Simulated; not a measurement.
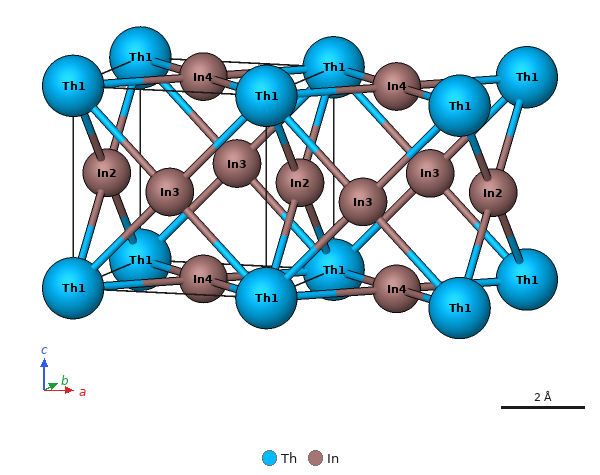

**Figure 1.** The structure (ball-and-stick view of the cell of the calculation, repeated 2 × 1 × 1, seen slightly off an axis; atoms are numbered from 1 in the order of the input).

**Single-point calculation of ThIn₃**

ThIn₃ (Pm-3m, 4 atoms in the cell), computed with DFT PBE, scalar-relativistic, plane waves, PAW; levels and slopes on a dense k mesh at the converged density, no spin polarisation.

The structure derives from an entry of the Crystallography Open Database. Figures and captions count atoms from 1; the log counts them from 0 in places.

Input:
```yaml
crystal:
  lattice:
    - [4.96, 0.0, 0.0]
    - [0.0, 4.96, 0.0]
    - [0.0, 0.0, 4.96]
  atoms:
    - { symbol: Th, position: [0.0, 0.0, 0.0] }
    - { symbol: In, position: [0.0, 0.5, 0.5] }
    - { symbol: In, position: [0.5, 0.0, 0.5] }
    - { symbol: In, position: [0.5, 0.5, 0.0] }
basis:
  ecutwfc: 420
kpoints:
  mp_grid: { grid: [8, 8, 8] }
hamiltonian:
  xc: pbe
scf:
  occupations: { method: gaussian, width: 0.05 }
output:
  forces: true
  eigenvalues: true
  eigenstates:
    nscf_kmesh: { grid: [24, 24, 24] }
    top_band: c6
    de_dk: true
    localisation: true
  stress: true
checkpoint:
  write: ck
  compress: false
  write_wavefunctions: false
  write_every: 100000
```

Hardware: 1 thread of Intel Xeon (Granite Rapids), 128 GiB of memory available, shared host.

Command:
```bash
dft run input.yaml --threads 1 --pin off --max-ram 3072MiB --backend cpu --events-out ev --progress --plain --runs-dir out
```

What the program printed:
```
Engine: dft, x86_64-unknown-linux-gnu
Pseudopotentials: kind: paw
Pseudopotential: Th, paw, valence charge 12, recommended cutoff 420 eV (normal), Th.paw
Pseudopotential: In, paw, valence charge 13, recommended cutoff 420 eV (normal), In.paw
Functional definition: PBE
  parameter kappa = 0.804
  parameter beta = 0.06672455060314922
  exchange = pbe_x(kappa = kappa, mu = beta*pi^2/3)
  correlation = pbe_c(beta = beta)
Crystal: 4 atoms, lattice volume = 122.024 Å³
Basis set: ecut = 420 eV, 2373 PW (Γ), exchange–correlation on 72×72×72 points (8 copies of the dense FFT grid, shifted against one another)
Bands: 31, of which v1, the nominal top of the filled ones, is band 26 counted from 1 (25 counted from 0)
Symmetry: 48 space group operations
Space group: Pm-3m (ITA 221), of the structure as read, at distance tolerance 5.0e-5 Å
k-points: 35 of 512
Non-local potential: Th, projectors of the file, l = 0: 3, l = 1: 2, l = 2: 2, l = 3: 3
Non-local potential: In, projectors of the file, l = 0: 2, l = 1: 2, l = 2: 2, l = 3: 2
PAW form: soft (Blöchl's): semilocal exchange-correlation on the pseudo side does not see the compensation charge
PAW one-centre angular grid: Th, 590 points (default); XC on 64 Gauss nodes
PAW one-centre angular grid: In, 590 points (default); XC on 64 Gauss nodes
Initial density: superposition of atomic densities (neutral atoms: chi_scale 0, normalization atom), corrected by the library's trained network
Initial wavefunctions: pseudopotential atomic-orbital guess
Functional: x = pbe(κ = 0.804, μ = 0.2195149727645171), c = pbe(β = 0.06672455060314922)
SCF iter   1: F=—  HF=-30028.284388 eV  |F-HF|=—  |Δ(HF+E_count)|=         —  Δρ=1.33e-3  dr2=6.46e-4  ethr=1.77e-3  ⟨swp⟩=6.1  Hψ=4368  notcnv=0
preconditioner: auto → Kerker (q_TF=auto, 2.359 Å⁻¹)  [metal: Δε(μ)=0.012 eV  Ē_g=12.842 eV  σ=0.050 eV  W_gap=0.14  n_scr=26 (ndim 8)  ℏωp=23.5 eV  f_vac=0.000  D(μ)=3.64/eV (n_scr^D=26)]
SCF iter   2: F=—  HF=-30028.283570 eV  |F-HF|=—  |Δ(HF+E_count)|=   8.18e-4  Δρ=6.99e-4  dr2=2.00e-4  ethr=1.27e-6  ⟨swp⟩=2.4  Hψ=2351  notcnv=0  defer=6
SCF iter   3: F=—  HF=-30028.283985 eV  |F-HF|=—  |Δ(HF+E_count)|=   4.14e-4  Δρ=2.03e-4  dr2=3.38e-5  ethr=3.93e-7  ⟨swp⟩=2.1  Hψ=1906  notcnv=0  defer=7
SCF iter   4: F=—  HF=-30028.284008 eV  |F-HF|=—  |Δ(HF+E_count)|=   2.30e-5  Δρ=5.78e-5  dr2=3.89e-6  ethr=6.63e-8  ⟨swp⟩=3.0  Hψ=1929  notcnv=0  defer=7
SCF iter   5: F=—  HF=-30028.284004 eV  |F-HF|=—  |Δ(HF+E_count)|=   3.44e-6  Δρ=1.37e-5  dr2=2.34e-7  ethr=7.63e-9  ⟨swp⟩=2.0  Hψ=1810  notcnv=0  defer=7
SCF iter   6: F=—  HF=-30028.284004 eV  |F-HF|=—  |Δ(HF+E_count)|=   3.42e-8  Δρ=5.21e-6  dr2=2.98e-8  ethr=4.59e-10  ⟨swp⟩=2.6  Hψ=1841  notcnv=0  defer=7
SCF iter   7: F=—  HF=-30028.284004 eV  |F-HF|=—  |Δ(HF+E_count)|=   4.98e-9  Δρ=1.10e-6  dr2=2.28e-9  ethr=5.84e-11  ⟨swp⟩=2.0  Hψ=1810  notcnv=0  defer=7
SCF iter   8: F=—  HF=-30028.284004 eV  |F-HF|=—  |Δ(HF+E_count)|=  8.37e-11  Δρ=4.37e-7  dr2=1.96e-10  ethr=4.47e-12  ⟨swp⟩=2.0  Hψ=1281  notcnv=0  defer=7
SCF iter   9: F=—  HF=-30028.284004 eV  |F-HF|=—  |Δ(HF+E_count)|=  1.82e-11  Δρ=1.15e-7  dr2=1.12e-11  ethr=1.00e-12  ⟨swp⟩=2.3  Hψ=1794  notcnv=0  defer=7
SCF iter  10: F=-30028.284004 eV  HF=-30028.284004 eV  |F-HF|=3.64e-12  |Δ(HF+E_count)|=    0.00e0  Δρ=1.02e-8  dr2=2.56e-13  ethr=1.00e-12  ⟨swp⟩=8.6  Hψ=5077  notcnv=0
SCF 1 converged in 10 iterations: F = -30028.284004 eV  dr2 = 2.56e-13
  greatest PAW one-centre occupation: 0.981 electrons in one spin orbital (limit 2), on the In atom at site 3 (counted from 0), in its partial waves of l = 2
```

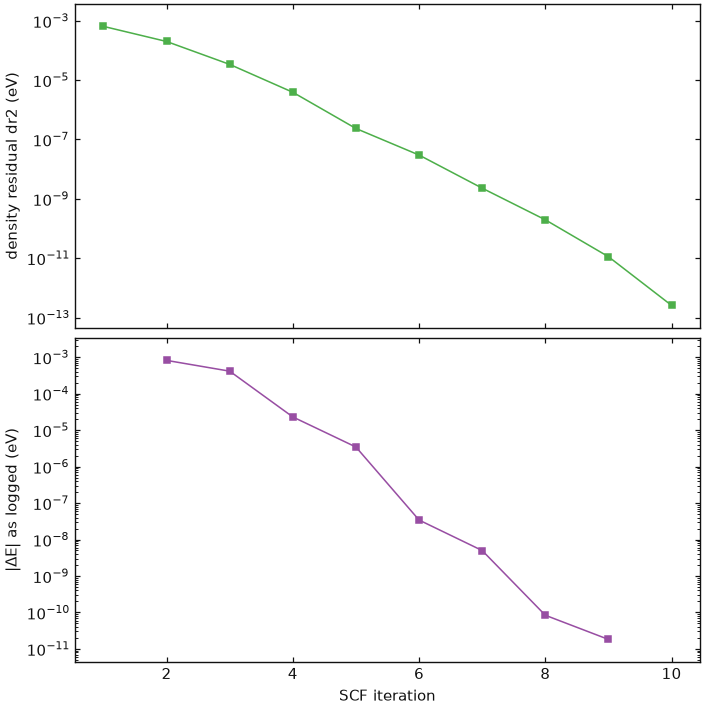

**Figure 2.** Convergence of the self-consistent field: density residual dr2 and size of the energy change against the SCF iteration. The residual falls at every step.

```
NSCF: frozen V_eff on 455 k-points
SCF converged after 10 iterations
Free energy (F): -30028.284004 eV
Harris-Foulkes:  -30028.284004 eV  (|F-HF|=3.64e-12)
Internal energy: -30028.279447 eV  (E = F + TS)
E sigma→0 (E₀):  -30028.281726 eV
Entropy (-TS):   -0.004557 eV (-1.139 meV/atom)
Fermi energy:    10.489141 eV
--- Per-component energies (eV) ---
  E_band       = -124.380368
  E_kinetic    = 942.840720
  E_local      = -3810.438759  (includes V_loc(G=0)·N_el)
  E_nonlocal   = 1255.627510
  E_hartree    = 1453.714507
  E_xc         = -1032.367011
  E_vxc        = -471.909230  (∫ρ·V_xc dr)
  E_paw        = -24507.605225  (= ΣΔE_a)
  E_vpaw       = -947.929684  (= ΣTr[D̂ρ^β])
  E_aug_tail   = 0.000077  (compensation charges beyond the density's cutoff)
  E_ewald      = -4330.051266
  E_smearing   = -0.004557  (= −TS)
  E_closure    = -0.000000  (closes the sum)
  Σ components = -30028.284004   (vs F -30028.284004, Δ=0.00e0)
--- Forces (eV/Å), atoms counted from 1 ---
  atom   1  Th    -0.00000000    -0.00000000    -0.00000000
  atom   2  In     0.00000000    -0.00000000     0.00000000
  atom   3  In     0.00000000    -0.00000000     0.00000000
  atom   4  In     0.00000000     0.00000000     0.00000000
  max |Σ_I F_I| component: 1.30e-28 eV/Å
--- Stress (GPa, compression-positive) ---
       -6.241966      -0.000000      -0.000000
        0.000000      -6.241966       0.000000
       -0.000000       0.000000      -6.241966
  P = ⅓ Tr σ = -6.2420 GPa (-62.420 kbar)
--- Band table (eV; the first three rows and the last of 35) ---
  k-point 0: bands = ["-29.9106", "-7.7000", "-7.7000", "-7.7000", "-3.9973", "-3.9941", "-3.9941", "-3.9941", "-3.8637", "-3.8637", "-3.8084", "-3.8084", "-3.8084", "-3.7743", "-3.7743", "-3.6585", "-3.6585", "-3.6585", "-3.6492", "2.3083", "7.1904", "7.1904", "9.3503", "9.3503", "9.3503", "11.2177", "11.2177", "11.2177", "11.8918", "11.9902", "11.9902"]
  k-point 1: bands = ["-29.9105", "-7.7137", "-7.7017", "-7.7017", "-3.9917", "-3.9874", "-3.9815", "-3.9815", "-3.8604", "-3.8559", "-3.8108", "-3.8037", "-3.8037", "-3.7798", "-3.7741", "-3.6715", "-3.6715", "-3.6585", "-3.6553", "2.4300", "6.8054", "7.2673", "9.3103", "9.3103", "9.5224", "10.9471", "11.0889", "11.0889", "11.8818", "11.9851", "11.9851"]
  k-point 2: bands = ["-29.9102", "-7.7462", "-7.7056", "-7.7056", "-3.9855", "-3.9604", "-3.9459", "-3.9459", "-3.8523", "-3.8346", "-3.8169", "-3.7965", "-3.7926", "-3.7926", "-3.7738", "-3.7078", "-3.7078", "-3.6724", "-3.6585", "2.7858", "5.9548", "7.4931", "9.1862", "9.1862", "9.9948", "10.2695", "10.9613", "10.9613", "11.8648", "11.9856", "11.9856"]
  k-point 34: bands = ["-29.9083", "-7.7511", "-7.7511", "-7.7511", "-3.9210", "-3.9210", "-3.9210", "-3.9202", "-3.8768", "-3.8768", "-3.8768", "-3.8046", "-3.8046", "-3.8046", "-3.7769", "-3.7769", "-3.6644", "-3.6644", "-3.6644", "5.5484", "5.5484", "5.5484", "7.5707", "9.0375", "9.0375", "9.0375", "11.7695", "11.7695", "11.7695", "11.8885", "11.8885"]
--- Fermi surface from the table of eigenstates, both spin states counted (twice the sheets' area in a run without spin) ---
  How far the three rows differ hints at the mesh's error and does not bound it.
  reading                E - E_F (eV)   area (Å⁻²)  resistivity times mean free path along x, y, z (Ω·m²), under one mean free path over the surface
  by tetrahedra               -0.0584       27.249  1.1219e-15  1.1219e-15  1.1219e-15
  by the states' slopes       -0.0590       25.302  1.2082e-15  1.2082e-15  1.2082e-15
  on every second point       -0.0453       28.795  1.0617e-15  1.0617e-15  1.0617e-15
```

Results in brief:

- outcome: converged
- space group (tolerance 0.01 Å): Pm-3m (221)
- electrons treated: 51
- free energy: −30028.2840 eV
- Fermi energy: 10.489 eV
- pressure: −6.24 GPa
- largest force (length of the vector): under 0.001 eV/Å
- wall time: 65 s
- peak memory: 1.1 GiB

Notes:

Spin–orbit coupling is left out, which matters for Th. The cell is under a tension of 6.2 GPa at this level, so it is not at its equilibrium volume.
